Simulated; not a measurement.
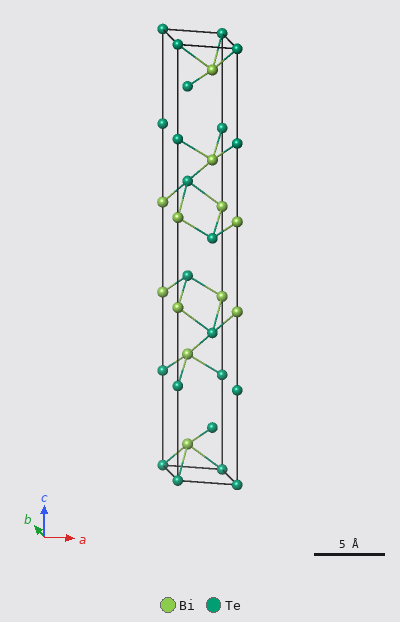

The structure as given in the input (ball-and-stick view of the cell 3 times as large as that of the calculation, set on its symmetry axes, seen slightly off an axis). An atom can appear more than once, as a periodic image.

# Single-point calculation, with input and output: Bi2Te3

The run: single-point calculation of Bi2Te3 (5 atoms in the cell). Method and program: DFT r2SCAN, scalar-relativistic, plane waves, PAW, no spin polarisation.

The structure derives from a Materials Project entry. It belongs to a series of runs on one base structure; here: band edges sought over the zone.

Input file:
```yaml
crystal:
  lattice:
    - [2.2081770491, 1.2748916137, 10.7689539198]
    - [-2.2081770491, 1.2748916137, 10.7689539198]
    - [0.0, -2.5497832274, 10.7689539198]
  atoms:
    - { symbol: Bi, position: [0.6031890004, 0.6031890004, 0.6031890004] }
    - { symbol: Bi, position: [0.3968109996, 0.3968109996, 0.3968109996] }
    - { symbol: Te, position: [0.78303923, 0.78303923, 0.78303923] }
    - { symbol: Te, position: [0.0, 0.0, 0.0] }
    - { symbol: Te, position: [0.21696077, 0.21696077, 0.21696077] }
basis:
  ecutwfc: 500
kpoints:
  mp_grid: { grid: [6, 6, 6] }
  band_path: { path: [VBM, CBM], npoints: 2 }
hamiltonian:
  xc: r2scan
scf:
  occupations: { method: gaussian, width: 0.02 }
output:
  forces: true
  stress: true
  eigenvalues: true
checkpoint:
  read: start.run
  write: ck
  compress: false
  write_wavefunctions: false
  write_every: 100000
```

Run on 1 thread of Arm Neoverse N1, 24 GiB of memory available, shared host.

Run as:
```bash
dft run input.yaml --threads 1 --pin off --max-ram 2560MiB --backend cpu --events-out ev --progress --plain --runs-dir out
```

Output:
```
basis.fft_grid_basis auto: the FFT boxes are laid along the combinations [[1, 0, -1], [0, 1, -1], [0, 0, 1]] of the cell's own vectors, 4.416, 4.416 and 11.067 Å long. The dense box has 36×36×81 points. Along the cell's own vectors, as sized, it would have 81×81×81, 5.06 times as many. Of the 12 symmetry operations that the crystal satisfies within crystal.symmetry.tolerance (time reversal apart; of a slab, those that keep its plane) the dense box along the cell's own vectors carries 12, and the one as laid loses 8 of those. basis.fft_grid_basis: typed keeps the cell's own vectors: state it where this run's energies or levels are differenced outside the engine with another run's, or held beside a run that keeps those vectors.
Engine: dft, aarch64-unknown-linux-gnu
Pseudopotentials: kind: paw
Pseudopotential: Bi, paw, valence charge 15, recommended cutoff 500 eV (meta_gga), Bi.paw
Pseudopotential: Te, paw, valence charge 16, recommended cutoff 500 eV (meta_gga), Te.paw
Functional definition: r2SCAN
  parameter k0 = 0.174
  parameter k1 = 0.065
  parameter a1 = 4.9479
  exchange = r2scan_x(k0 = k0, k1 = k1, a1 = a1)
  correlation = r2scan_c
Crystal: 5 atoms, lattice volume = 181.900 Å³
Basis set: ecut = 500 eV, 4581 PW (Γ), FFT grids on a1−a3, a2−a3, a3, exchange–correlation on 144×144×324 points (64 copies of the dense FFT grid, shifted against one another)
Bands: 47, of which v1, the nominal top of the filled ones, is band 39 counted from 1 (38 counted from 0)
Symmetry: 12 space group operations
Space group: R-3m (ITA 166), of the structure as read, at distance tolerance 5.7e-5 Å
k-points: 32 of 216
Non-local potential: Bi, projectors of the file, l = 0: 2, l = 1: 2, l = 2: 2, l = 3: 2
Non-local potential: Te, projectors of the file, l = 0: 2, l = 1: 2, l = 2: 2, l = 3: 2
PAW form: soft (Blöchl's): semilocal exchange-correlation on the pseudo side does not see the compensation charge
PAW frozen core: Bi, regenerated for the run's functional (the file was generated under x = pbe(κ = 0.804, μ = 0.2195149727645171), c = pbe(β = 0.06672455060314922))
PAW frozen core: Te, regenerated for the run's functional (the file was generated under x = pbe(κ = 0.804, μ = 0.2195149727645171), c = pbe(β = 0.06672455060314922))
PAW one-centre angular grid: Bi, 590 points (default); XC on 160 Gauss nodes
PAW one-centre angular grid: Te, 590 points (default); XC on 160 Gauss nodes
Initial density: read from a saved state, or passed on in memory by an earlier SCF of this step, an earlier step, the calling program or the single point that the run made first
Stability of the state it starts from, as read at its close in the unpolarized treatment: not read negative (Ritz values of 1 − χ₀K, real part plus size of imaginary part, from 1.0 to 1.1, by its mixing steps under the symmetry group of the SCF that read it)
Initial wavefunctions: pseudopotential atomic-orbital guess
Functional: x = r2scan, c = r2scan; τ floored in thin density (d = 2e-4 eV/Å³)
iter 1 solved again at ethr=2.90e-7 eV; its pass at ethr=3.10e-3 eV (dr2=2.26e-4 eV) is discarded
SCF iter   1: F=—  HF=-45807.936915 eV  |F-HF|=—  |Δ(HF+E_count)|=         —  Δρ=1.72e-6  dr2=2.28e-9  dr2_τ=2.89e-10  ethr=2.90e-7  ⟨swp⟩=4.0  Hψ=10995  notcnv=0
eigensolver tolerance schedule: the retry pair's looser diagonalisation over-reported the residual by 99099.64 of it (diagonalisation noise at an unbounded share of the residual, at the tolerance the schedule requests for it); recorded, not acted on — ethr = c·dr2/N_el stays at c = 1.0e-1
preconditioner: auto → Resta (q_TF=auto, 2.369 Å⁻¹)  ε∞=3.8  [insulator: Δε(μ)=0.878 eV  Ē_g=8.771 eV  σ=0.020 eV  W_gap=1.00  n_scr=44 (ndim 8)  ℏωp=14.6 eV  f_vac=0.047  D(μ)=0.00/eV (n_scr^D=0)  ε∞_Penn≈3.8]
SCF iter   2: F=—  HF=-45807.936874 eV  |F-HF|=—  |Δ(HF+E_count)|=   4.13e-5  Δρ=9.40e-7  dr2=7.96e-10  dr2_τ=3.06e-10  ethr=2.92e-12  ⟨swp⟩=9.5  Hψ=8444  notcnv=0
SCF iter   3: F=-45807.936874 eV  HF=-45807.936874 eV  |F-HF|=3.35e-10  |Δ(HF+E_count)|=  4.51e-10  Δρ=5.93e-7  dr2=2.86e-10  dr2_τ=4.21e-11  ethr=1.02e-12  ⟨swp⟩=1.7  Hψ=4483  notcnv=0
SCF 1 converged in 3 iterations: F = -45807.936874 eV  dr2 = 2.86e-10
  greatest PAW one-centre occupation: 0.997 electrons in one spin orbital (limit 2), on the Te atom at site 4 (counted from 0), in its partial waves of l = 2
NSCF: frozen V_eff on 32 k-points
NSCF: frozen V_eff on 32 k-points
NSCF: frozen V_eff on 32 k-points
NSCF: frozen V_eff on 32 k-points
NSCF: frozen V_eff on 4 k-points
NSCF: frozen V_eff on 14 k-points
NSCF: frozen V_eff on 15 k-points
NSCF: frozen V_eff on 8 k-points
NSCF: frozen V_eff on 13 k-points
NSCF: frozen V_eff on 8 k-points
NSCF: frozen V_eff on 4 k-points
NSCF: frozen V_eff on 3 k-points
SCF converged after 3 iterations
Free energy (F): -45807.936874 eV
Harris-Foulkes:  -45807.936874 eV  (|F-HF|=3.35e-10)
Internal energy: -45807.936874 eV  (E = F + TS)
E sigma→0 (E₀):  -45807.936874 eV
Fermi energy:    8.253390 eV
--- Per-component energies (eV) ---
  E_band       = -1124.795421
  E_kinetic    = 1139.410566
  E_local      = -7528.184096  (includes V_loc(G=0)·N_el)
  E_nonlocal   = 194.467280
  E_hartree    = 3720.301243
  E_xc         = -627.069050
  E_vxc        = -647.311562  (∫ρ·V_xc dr)
  E_paw        = -35436.162859  (= ΣΔE_a)
  E_vpaw       = -1765.749196  (= ΣTr[D̂ρ^β])
  E_aug_tail   = -0.000667  (compensation charges beyond the density's cutoff)
  E_vtau       = 41.970353  (kinetic-family band-sum trace: ∫τ·v_τ [+ j·A + Jᵃ·Aᵃ] dr)
  E_ewald      = -7273.304952
  E_core_change = 2.605661  (= ΣΔE_core)
  E_smearing   = -0.000000  (= −TS)
  E_closure    = -0.000000  (closes the sum)
  Σ components = -45807.936874   (vs F -45807.936874, Δ=0.00e0)
--- Forces (eV/Å), atoms counted from 1 ---
  atom   1  Bi     0.00000000    -0.00000000     0.00272983
  atom   2  Bi     0.00000000     0.00000000    -0.00272983
  atom   3  Te     0.00000000    -0.00000000     0.00154223
  atom   4  Te    -0.00000000     0.00000000    -0.00000000
  atom   5  Te     0.00000000     0.00000000    -0.00154223
  max |Σ_I F_I| component: 1.16e-18 eV/Å
--- Stress (GPa, compression-positive) ---
        0.001430       0.000000       0.000000
        0.000000       0.001430      -0.000000
        0.000000      -0.000000       0.015854
  P = ⅓ Tr σ = 0.0062 GPa (0.062 kbar)
--- Band table (eV; the first three rows and the last of 32) ---
  k-point 0: bands = ["-29.3116", "-29.3116", "-29.3113", "-29.3113", "-29.2972", "-29.2972", "-29.2965", "-29.2965", "-29.2896", "-29.2894", "-29.1437", "-29.1378", "-29.1378", "-29.1043", "-29.1043", "-15.9295", "-15.9295", "-15.9277", "-15.9277", "-15.9206", "-15.9195", "-15.9165", "-15.9165", "-15.9152", "-15.9152", "-5.5461", "-4.9736", "-3.3563", "-1.1248", "-0.2694", "6.0095", "6.0456", "6.2905", "6.2905", "6.4615", "6.4615", "7.1589", "7.1589", "7.8146", "8.6922", "9.0944", "9.0944", "10.1681", "10.2826", "10.2826", "13.4726", "14.5136"]
  k-point 1: bands = ["-29.3116", "-29.3113", "-29.3113", "-29.3110", "-29.2973", "-29.2973", "-29.2966", "-29.2964", "-29.2894", "-29.2893", "-29.1436", "-29.1379", "-29.1379", "-29.1043", "-29.1040", "-15.9321", "-15.9300", "-15.9271", "-15.9253", "-15.9193", "-15.9180", "-15.9172", "-15.9161", "-15.9160", "-15.9146", "-5.2982", "-4.7504", "-3.2065", "-1.2880", "-0.5951", "4.7983", "5.0736", "5.6383", "5.6831", "6.2229", "6.8854", "6.9461", "7.1164", "7.4338", "9.3788", "9.6196", "9.6663", "10.3978", "10.4837", "11.1677", "12.9571", "13.7803"]
  k-point 2: bands = ["-29.3115", "-29.3113", "-29.3108", "-29.3104", "-29.2974", "-29.2974", "-29.2968", "-29.2963", "-29.2890", "-29.2890", "-29.1433", "-29.1381", "-29.1379", "-29.1042", "-29.1034", "-15.9380", "-15.9355", "-15.9246", "-15.9222", "-15.9211", "-15.9191", "-15.9139", "-15.9129", "-15.9123", "-15.9119", "-4.5900", "-4.1578", "-2.9016", "-1.9619", "-1.3769", "3.5239", "4.4836", "4.8330", "5.0642", "5.5752", "5.7648", "6.7617", "7.0855", "7.2927", "9.2044", "9.7741", "10.1406", "11.0395", "11.3634", "12.1336", "12.3842", "13.9934"]
  k-point 31: bands = ["-29.3116", "-29.3116", "-29.3113", "-29.3113", "-29.2972", "-29.2972", "-29.2965", "-29.2965", "-29.2896", "-29.2894", "-29.1437", "-29.1378", "-29.1378", "-29.1043", "-29.1043", "-15.9295", "-15.9295", "-15.9277", "-15.9277", "-15.9206", "-15.9195", "-15.9165", "-15.9165", "-15.9152", "-15.9152", "-5.4945", "-5.0801", "-3.1748", "-1.5125", "0.0429", "5.4630", "6.2491", "6.2491", "6.5603", "6.5603", "6.6689", "7.0608", "7.0608", "7.5815", "8.8719", "9.2877", "9.2877", "10.0787", "10.0844", "10.0844", "13.5473", "14.3242"]
```

Key numbers:

| quantity | value |
| --- | --- |
| outcome | converged |
| space group (tolerance 0.01 Å) | R-3m (166) |
| electrons treated | 78 |
| free energy | −45807.9369 eV |
| Fermi energy | 8.253 eV |
| gap on the k-point mesh | 0.88 eV |
| gap on the band path | 0.88 eV |
| pressure | 0.01 GPa |
| largest force (length of the vector) | 0.003 eV/Å |
| wall time | 2.6 min |
| peak memory | 0.97 GiB |

Spin–orbit coupling is left out, which matters for Bi.
